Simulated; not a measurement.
**Single-point calculation of CH$_{7}$Sb**

The run: single-point calculation of CH$_{7}$Sb, SMILES C.[SbH3]. Method and program: RKS PBE0-D4/def2-TZVPPD.

The geometry is a complex of two molecules. The geometry comes from this level: PBE0-D4/def2-TZVP.

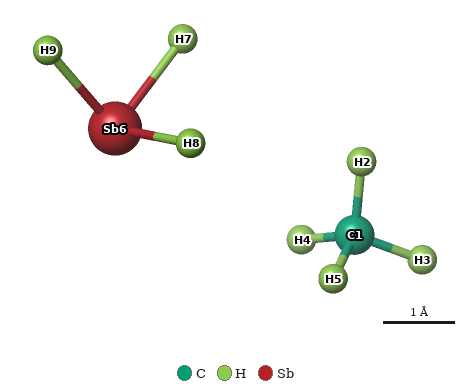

**Figure 1.** The input geometry (ball-and-stick view, seen at a tilt; atoms are numbered from 1 in the order of the input). Sticks mark near contacts. Bond lengths as drawn: C–H 1.09 Å and H–Sb 1.71 Å.

### Results in brief

| quantity | value |
| --- | --- |
| outcome | converged |
| total energy | −7687.4805 eV |
| mean-field energy | −7687.3874 eV |
| dispersion energy | −0.0931 eV |
| SCF solution under orbital rotations | stable |
| HOMO | −7.49 eV |
| LUMO | −0.21 eV |
| hardware | 4 threads of Arm Neoverse V1, 23 GiB of memory available, shared host |
| wall time | 1.9 s (CPU time 6.3 s) |
| peak memory | 0.36 GiB |

### The input
```yaml
crystal:
  periodic: [false, false, false]
  atoms:
    - {symbol: C, position_ang: [0.044336, -0.212717, -1.782060]}
    - {symbol: H, position_ang: [-0.400070, 0.669337, -1.321257]}
    - {symbol: H, position_ang: [-0.034465, -0.132516, -2.865809]}
    - {symbol: H, position_ang: [-0.482823, -1.106158, -1.447538]}
    - {symbol: H, position_ang: [1.094716, -0.281634, -1.499837]}
    - {symbol: Sb, position_ang: [0.013681, -0.438283, 2.093482]}
    - {symbol: H, position_ang: [-1.321671, 0.506829, 1.605572]}
    - {symbol: H, position_ang: [1.110360, 0.754570, 1.556711]}
    - {symbol: H, position_ang: [-0.024163, 0.240571, 3.660836]}
basis:
  gaussian: {orbitals: "def2-TZVPPD.json"}
hamiltonian: {xc: pbe0, dispersion: d4}
output: {orbitals: {seedname: orbitals}}
```

Command:
```bash
dft run in.yaml --threads 4 --pin off --events-out ev --progress --plain --max-ram 9574MiB
```

### What the program printed
```
Functional definition: PBE0
  name "PBE0"
  cite "Adamo & Barone, J. Chem. Phys. 110, 6158 (1999) doi:10.1063/1.478522"
  cite "Perdew, Burke & Ernzerhof, Phys. Rev. Lett. 77, 3865 (1996) doi:10.1103/PhysRevLett.77.3865"
  parent pbe
  parameter a = 0.25
  parameter kappa = 0.804
  parameter beta = 0.06672455060314922
  exchange = (1 - a)*pbe_x(kappa = kappa, mu = beta*pi^2/3) + a*exact_x
  correlation = pbe_c(beta = beta)
1070 factors; their error is unknown
mean field evaluation 1: about -7682.5468 eV, gradient 4.6e1 eV
mean field evaluation 2: about -7681.9315 eV, gradient 4.6e1 eV
mean field evaluation 4: about -7687.2310 eV, gradient 6.5e-1 eV
mean field evaluation 8: about -7687.3869 eV, gradient 6.6e-1 eV
mean field evaluation 16: about -7687.3873 eV, gradient 1.9e-5 eV
mean field -7687.38733547 eV, -282.5062738804 hartree, gradient 1.9e-5 eV, S^2 0.000000; 0 other end points of the search recorded, 0 dependent functions left out
reference -7687.38737020 eV, -282.5062751566 hartree; 18, 18 occupied and 194, 194 virtual orbitals, 1070 factors
Total energy: -7687.48049432 eV, -282.5096974047 hartree
```

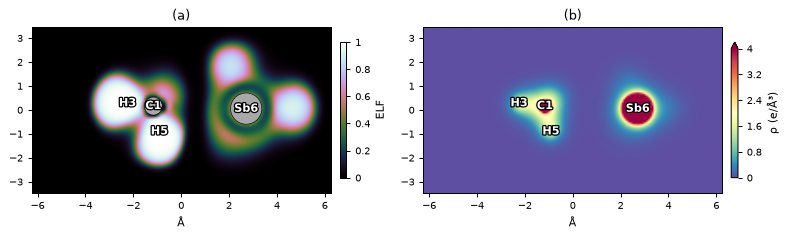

**Figure 2.** (a) ELF; (b) total electron density on the plane of atoms H3, C1 and H5. Grey discs, where drawn, cover atomic cores. C1···Sb6 (3.88 Å): ρ is about 0.02 e/Å³ halfway; the ELF is only about 0 between them; a non-bonded, intermolecular contact.

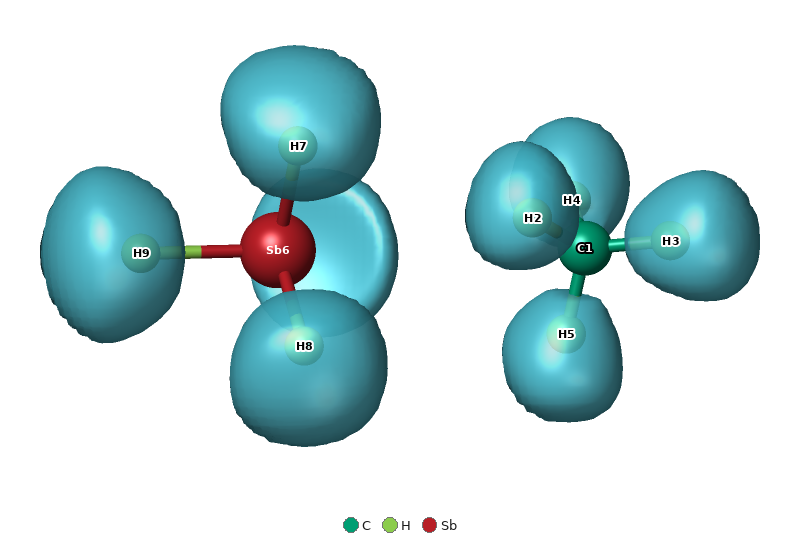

**Figure 3.** Isosurface of the electron localisation function at 0.9 (cyan), seen at a tilt. Core shells and regions of very low density are left out. Values along some short contacts: C1···Sb6 (3.88 Å): the ELF is only about 0 between them; a non-bonded, intermolecular contact. C–H (1.09 Å): the ELF climbs to about 1 towards the hydrogen (a covalent bond by its length).

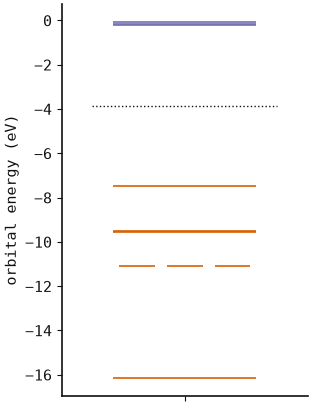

**Figure 4.** Orbital energies near the frontier; the dotted line parts filled from empty levels, and levels within 0.02 eV of each other stand side by side. Highest filled −7.49 eV, lowest empty −0.21 eV, 7.28 eV apart.
